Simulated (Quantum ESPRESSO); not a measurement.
Workfunction calculation, with input and output: Ta2InSe4 (part 1 of 2)

System: Ta2InSe4 (slab, 7 atoms in the cell).
Method: Kohn-Sham DFT of a periodic cell, PBE, PseudoDojo 0.4.1 SR PBE standard, no spin polarisation (Quantum ESPRESSO 7.5).

The structure derives from a Materials Project entry.

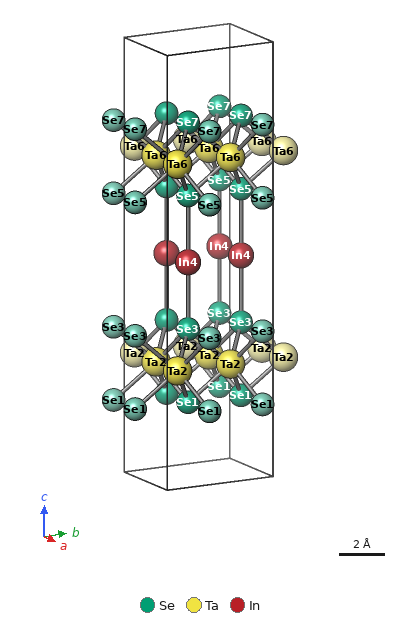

*The structure as given in the input (ball-and-stick view of the 2 × 2 repeat of the cell, with the vacuum cut short, seen slightly off an axis; neighbours outside the cell are drawn fainter; atoms are numbered from 1 in the order of the input). An atom can appear more than once, as a periodic image.*

Near neighbours in the periodic cell (some may lie outside the picture): Se has 3 Ta at 2.59 Å; Ta has 6 Se at 2.59 Å; Se has 1 In at 3.02 Å and 3 Ta at 2.59 Å; In has 2 Se at 3.02 Å.

### The input
```
&CONTROL
  calculation = 'scf'
  prefix = 'pwscf'
  outdir = './tmp'
  pseudo_dir = './pseudo'
  tprnfor = .true.
  disk_io = 'low'
/
&SYSTEM
  ibrav = 0
  celldm(1) = 8
  nat = 7
  ntyp = 3
  ecutwfc = 86
  nbnd = 66
  occupations = 'smearing'
  smearing = 'fd'
  degauss = 0.00367493
/
&ELECTRONS
  conv_thr = 7d-09
  electron_maxstep = 150
  mixing_beta = 0.3
  mixing_mode = 'local-TF'
/
ATOMIC_SPECIES
Se    78.9710 Se.upf
Ta   180.9479 Ta.upf
In   114.8180 In.upf
CELL_PARAMETERS alat
  0.8128135376883  -0.0000000000000   0.0000000000000
 -0.4064067688643   0.7039171721760   0.0000000000000
  0.0000000000000   0.0000000000000   6.5333706357998
ATOMIC_POSITIONS crystal
Se     0.3333333300    0.6666666600    0.2711645092
Ta     0.6666666700    0.3333333400    0.3310121583
Se     0.3333333300    0.6666666600    0.3908598074
In     0.3333333300    0.6666666600    0.5000000000
Se     0.3333333300    0.6666666600    0.6091401926
Ta     0.6666666700    0.3333333400    0.6689878417
Se     0.3333333300    0.6666666600    0.7288354908
K_POINTS automatic
9 9 1 0 0 0
```

### File pp_density.in
```
&INPUTPP
  prefix = 'pwscf'
  outdir = './tmp'
  filplot = 'density.dat'
  plot_num = 0
/
&PLOT
  nfile = 1
  filepp(1) = 'density.dat'
  iflag = 3
  output_format = 6
  fileout = 'density.cube'
/
```

### File pp_potential.in
```
&INPUTPP
  prefix = 'pwscf'
  outdir = './tmp'
  filplot = 'potential.dat'
  plot_num = 11
/
&PLOT
  nfile = 1
  filepp(1) = 'potential.dat'
  iflag = 3
  output_format = 6
  fileout = 'potential.cube'
/
```

### File pp_elf.in
```
&INPUTPP
  prefix = 'pwscf'
  outdir = './tmp'
  filplot = 'elf.dat'
  plot_num = 8
/
&PLOT
  nfile = 1
  filepp(1) = 'elf.dat'
  iflag = 3
  output_format = 6
  fileout = 'elf.cube'
/
```

Launched with:
```bash
OMP_NUM_THREADS=1 pw.x -in pw.in > pw.out
OMP_NUM_THREADS=1 pp.x -in pp_density.in > pp_density.out
OMP_NUM_THREADS=1 pp.x -in pp_potential.in > pp_potential.out
OMP_NUM_THREADS=1 pp.x -in pp_elf.in > pp_elf.out
```

### What the program printed
```
This program is part of the open-source Quantum ESPRESSO suite
     for quantum simulation of materials; please cite
         "P. Giannozzi et al., J. Phys.:Condens. Matter 21 395502 (2009);
         "P. Giannozzi et al., J. Phys.:Condens. Matter 29 465901 (2017);
         "P. Giannozzi et al., J. Chem. Phys. 152 154105 (2020);
          URL
     in publications or presentations arising from this work. More details at

     Message from routine setup:
     using ibrav=0 with symmetry is DISCOURAGED, use correct ibrav instead

     G-vector sticks info
     --------------------
     sticks:   dense  smooth     PW     G-vecs:    dense   smooth      PW
     Sum        1003    1003    295               206139   206139   31467

     Using Slab Decomposition

     bravais-lattice index     =            0
     lattice parameter (alat)  =       8.0000  a.u.
     unit-cell volume          =    1913.9022 (a.u.)^3
     number of atoms/cell      =            7
     number of atomic types    =            3
     number of electrons       =       103.00
     number of Kohn-Sham states=           66
     kinetic-energy cutoff     =      86.0000  Ry
     charge density cutoff     =     344.0000  Ry
     scf convergence threshold =      7.0E-09
     mixing beta               =       0.3000
     number of iterations used =            8  local-TF  mixing
     Exchange-correlation= PBE
                           (   1   4   3   4   0   0   0)

     celldm(1)=   8.000000  celldm(2)=   0.000000  celldm(3)=   0.000000
     celldm(4)=   0.000000  celldm(5)=   0.000000  celldm(6)=   0.000000

     crystal axes: (cart. coord. in units of alat)
               a(1) = (   0.812814  -0.000000   0.000000 )
               a(2) = (  -0.406407   0.703917   0.000000 )
               a(3) = (   0.000000   0.000000   6.533371 )

     reciprocal axes: (cart. coord. in units 2 pi/alat)
               b(1) = (  1.230294  0.710311 -0.000000 )
               b(2) = (  0.000000  1.420622 -0.000000 )
               b(3) = ( -0.000000 -0.000000  0.153060 )

     PseudoPot. # 1 for Se read from file:
     Se.upf
     Pseudo is Norm-conserving + core correction, Zval = 16.0
     Generated using ONCVPSP code by D. R. Hamann
     Using radial grid of 1214 points,  6 beta functions with:
                l(1) =   0
                l(2) =   0
                l(3) =   1
                l(4) =   1
                l(5) =   2
                l(6) =   2

     PseudoPot. # 2 for Ta read from file:
     Ta.upf
     Pseudo is Norm-conserving + core correction, Zval = 13.0
     Generated using ONCVPSP code by D. R. Hamann
     Using radial grid of 1450 points,  8 beta functions with:
                l(1) =   0
                l(2) =   0
                l(3) =   1
                l(4) =   1
                l(5) =   2
                l(6) =   2
                l(7) =   3
                l(8) =   3

     PseudoPot. # 3 for In read from file:
     In.upf
     Pseudo is Norm-conserving + core correction, Zval = 13.0
     Generated using ONCVPSP code by D. R. Hamann
     Using radial grid of 1964 points,  6 beta functions with:
                l(1) =   0
                l(2) =   0
                l(3) =   1
                l(4) =   1
                l(5) =   2
                l(6) =   2

     atomic species   valence    mass     pseudopotential
     Se               16.00    78.97100     Se( 1.00)
     Ta               13.00   180.94790     Ta( 1.00)
     In               13.00   114.81800     In( 1.00)

     12 Sym. Ops. (no inversion) found

   Cartesian axes

     site n.     atom                  positions (alat units)
         1        Se     tau(   1) = (  -0.0000000   0.4692781   1.7716182  )
         2        Ta     tau(   2) = (   0.4064068   0.2346391   2.1626251  )
         3        Se     tau(   3) = (  -0.0000000   0.4692781   2.5536320  )
         4        In     tau(   4) = (  -0.0000000   0.4692781   3.2666853  )
         5        Se     tau(   5) = (  -0.0000000   0.4692781   3.9797386  )
         6        Ta     tau(   6) = (   0.4064068   0.2346391   4.3707455  )
         7        Se     tau(   7) = (  -0.0000000   0.4692781   4.7617524  )

     number of k points=    12  Fermi-Dirac smearing, width (Ry)=  0.0037
                       cart. coord. in units 2pi/alat
        k(    1) = (   0.0000000   0.0000000   0.0000000), wk =   0.0246914
        k(    2) = (   0.0000000   0.1578469   0.0000000), wk =   0.1481481
        k(    3) = (   0.0000000   0.3156937   0.0000000), wk =   0.1481481
        k(    4) = (   0.0000000   0.4735406   0.0000000), wk =   0.1481481
        k(    5) = (   0.0000000   0.6313874   0.0000000), wk =   0.1481481
        k(    6) = (   0.1366994   0.2367703   0.0000000), wk =   0.1481481
        k(    7) = (   0.1366994   0.3946171   0.0000000), wk =   0.2962963
        k(    8) = (   0.1366994   0.5524640   0.0000000), wk =   0.2962963
        k(    9) = (   0.1366994   0.7103108   0.0000000), wk =   0.1481481
        k(   10) = (   0.2733988   0.4735406   0.0000000), wk =   0.1481481
        k(   11) = (   0.2733988   0.6313874   0.0000000), wk =   0.2962963
        k(   12) = (   0.4100982   0.7103108   0.0000000), wk =   0.0493827

     Dense  grid:   206139 G-vectors     FFT dimensions: (  40,  40, 320)

     Initial potential from superposition of free atoms

     starting charge     102.9940, renormalised to     103.0000

     negative rho (up, down):  2.074E-05 0.000E+00
     Starting wfcs are   65 randomized atomic wfcs +    1 random wfcs

     Self-consistent Calculation

     iteration #  1     ecut=    86.00 Ry     beta= 0.30
     Davidson diagonalization with overlap
     ethr =  1.00E-02,  avg # of iterations =  4.4

     Threshold (ethr) on eigenvalues was too large:
     Diagonalizing with lowered threshold

     Davidson diagonalization with overlap
     ethr =  5.29E-04,  avg # of iterations =  3.8

     total energy              =   -1363.62080707 Ry
     estimated scf accuracy    <       0.55703197 Ry

     iteration #  2     ecut=    86.00 Ry     beta= 0.30
     Davidson diagonalization with overlap
     ethr =  5.41E-04,  avg # of iterations =  1.1

     total energy              =   -1363.52858986 Ry
     estimated scf accuracy    <       0.39176932 Ry

     iteration #  3     ecut=    86.00 Ry     beta= 0.30
     Davidson diagonalization with overlap
     ethr =  3.80E-04,  avg # of iterations =  6.0

     total energy              =   -1363.57221408 Ry
     estimated scf accuracy    <       0.04787644 Ry

     iteration #  4     ecut=    86.00 Ry     beta= 0.30
     Davidson diagonalization with overlap
     ethr =  4.65E-05,  avg # of iterations =  3.9

     total energy              =   -1363.57592574 Ry
     estimated scf accuracy    <       0.00459082 Ry

     iteration #  5     ecut=    86.00 Ry     beta= 0.30
     Davidson diagonalization with overlap
     ethr =  4.46E-06,  avg # of iterations =  5.8

     total energy              =   -1363.57572138 Ry
     estimated scf accuracy    <       0.00215867 Ry

     iteration #  6     ecut=    86.00 Ry     beta= 0.30
     Davidson diagonalization with overlap
     ethr =  2.10E-06,  avg # of iterations =  5.0

     total energy              =   -1363.57570792 Ry
     estimated scf accuracy    <       0.00090345 Ry

     iteration #  7     ecut=    86.00 Ry     beta= 0.30
     Davidson diagonalization with overlap
     ethr =  8.77E-07,  avg # of iterations =  4.9

     total energy              =   -1363.57571686 Ry
     estimated scf accuracy    <       0.00044327 Ry

     iteration #  8     ecut=    86.00 Ry     beta= 0.30
     Davidson diagonalization with overlap
     ethr =  4.30E-07,  avg # of iterations =  1.2

     negative rho (up, down):  4.417E-05 0.000E+00

     total energy              =   -1363.57557351 Ry
     estimated scf accuracy    <       0.00043980 Ry

     iteration #  9     ecut=    86.00 Ry     beta= 0.30
     Davidson diagonalization with overlap
     ethr =  4.27E-07,  avg # of iterations =  6.1

     negative rho (up, down):  1.323E-04 0.000E+00

     total energy              =   -1363.57564873 Ry
     estimated scf accuracy    <       0.00025541 Ry

     iteration # 10     ecut=    86.00 Ry     beta= 0.30
     Davidson diagonalization with overlap
     ethr =  2.48E-07,  avg # of iterations =  1.6

     negative rho (up, down):  1.859E-05 0.000E+00

     total energy              =   -1363.57569375 Ry
     estimated scf accuracy    <       0.00004309 Ry

     iteration # 11     ecut=    86.00 Ry     beta= 0.30
     Davidson diagonalization with overlap
     ethr =  4.18E-08,  avg # of iterations =  5.6

     total energy              =   -1363.57570241 Ry
     estimated scf accuracy    <       0.00001188 Ry

     iteration # 12     ecut=    86.00 Ry     beta= 0.30
     Davidson diagonalization with overlap
     ethr =  1.15E-08,  avg # of iterations =  2.1

     negative rho (up, down):  1.498E-06 0.000E+00

     total energy              =   -1363.57571124 Ry
     estimated scf accuracy    <       0.00000384 Ry

     iteration # 13     ecut=    86.00 Ry     beta= 0.30
     Davidson diagonalization with overlap
     ethr =  3.72E-09,  avg # of iterations =  5.9

     negative rho (up, down):  2.391E-06 0.000E+00

     total energy              =   -1363.57571204 Ry
     estimated scf accuracy    <       0.00000025 Ry

     iteration # 14     ecut=    86.00 Ry     beta= 0.30
     Davidson diagonalization with overlap
     ethr =  2.45E-10,  avg # of iterations =  3.4

     negative rho (up, down):  1.022E-05 0.000E+00

     total energy              =   -1363.57571231 Ry
     estimated scf accuracy    <       0.00000011 Ry

     iteration # 15     ecut=    86.00 Ry     beta= 0.30
     Davidson diagonalization with overlap
     ethr =  1.07E-10,  avg # of iterations =  2.7

     End of self-consistent calculation

          k = 0.0000 0.0000 0.0000 ( 25919 PWs)   bands (ev):

   -64.0238 -64.0238 -43.5549 -43.5549 -43.5549 -43.5549 -43.5532 -43.5532
   -43.5366 -43.5366 -43.5366 -43.5366 -43.2097 -43.2097 -43.2097 -43.2097
   -43.1834 -43.1834 -43.1834 -43.1834 -43.1721 -43.1721 -30.5250 -30.5250
   -30.4170 -30.4170 -30.4170 -30.4170 -10.5382 -10.3354 -10.3354 -10.3202
   -10.1976 -10.1976 -10.1882  -9.0389  -9.0284  -3.2117  -1.8955  -1.1265
     1.4960   1.9551   1.9551   1.9570   1.9570   2.5958   3.0241   3.0241
     3.0267   3.0267   4.2810   4.8058   6.8423   7.1103   7.1103   7.1332
     7.1332   7.3597   7.3597   7.3633   7.3633   8.2914   8.6427   9.0907
     9.3354  10.1653

          k = 0.0000 0.1578 0.0000 ( 25889 PWs)   bands (ev):

   -64.0228 -64.0228 -43.5550 -43.5550 -43.5549 -43.5549 -43.5531 -43.5531
   -43.5366 -43.5366 -43.5363 -43.5363 -43.2097 -43.2097 -43.2095 -43.2095
   -43.1835 -43.1835 -43.1835 -43.1835 -43.1720 -43.1720 -30.5196 -30.5196
   -30.4427 -30.4427 -30.4229 -30.4229 -10.4837 -10.3408 -10.3100 -10.2183
   -10.2009 -10.1621 -10.0725  -8.9684  -8.9579  -3.0134  -1.6989  -0.9239
     1.3515   1.3886   1.4314   2.0791   2.0817   2.1110   2.7528   2.7552
     2.7576   3.0887   4.2867   4.6311   6.1739   6.9257   7.0244   7.0244
     7.1105   7.1353   7.5357   7.5422   7.7795   8.9623   9.1552   9.4968
     9.8166  10.4322

          k = 0.0000 0.3157 0.0000 ( 25809 PWs)   bands (ev):

   -64.0203 -64.0203 -43.5552 -43.5552 -43.5550 -43.5550 -43.5527 -43.5527
   -43.5366 -43.5366 -43.5357 -43.5357 -43.2097 -43.2097 -43.2087 -43.2087
   -43.1838 -43.1838 -43.1836 -43.1836 -43.1716 -43.1716 -30.5072 -30.5072
   -30.5058 -30.5058 -30.4377 -30.4377 -10.4164 -10.3365 -10.2516 -10.2448
   -10.2092  -9.7544  -9.7014  -8.7765  -8.7660  -2.4366  -1.1964  -0.4136
     0.2503   0.2768   0.9500   1.2254   2.1231   2.1287   2.2749   2.4683
     2.4693   2.8514   3.9831   4.0556   5.7896   6.7803   6.9088   6.9308
     7.0539   7.1737   8.1337   8.1633   8.3392   8.4292   9.7097   9.8521
    10.5562  10.9566

          k = 0.0000 0.4735 0.0000 ( 25760 PWs)   bands (ev):
```

Timing: the Quantum ESPRESSO run behind this took 9.3 min on one thread of Arm Neoverse V2. The host was shared with other jobs.
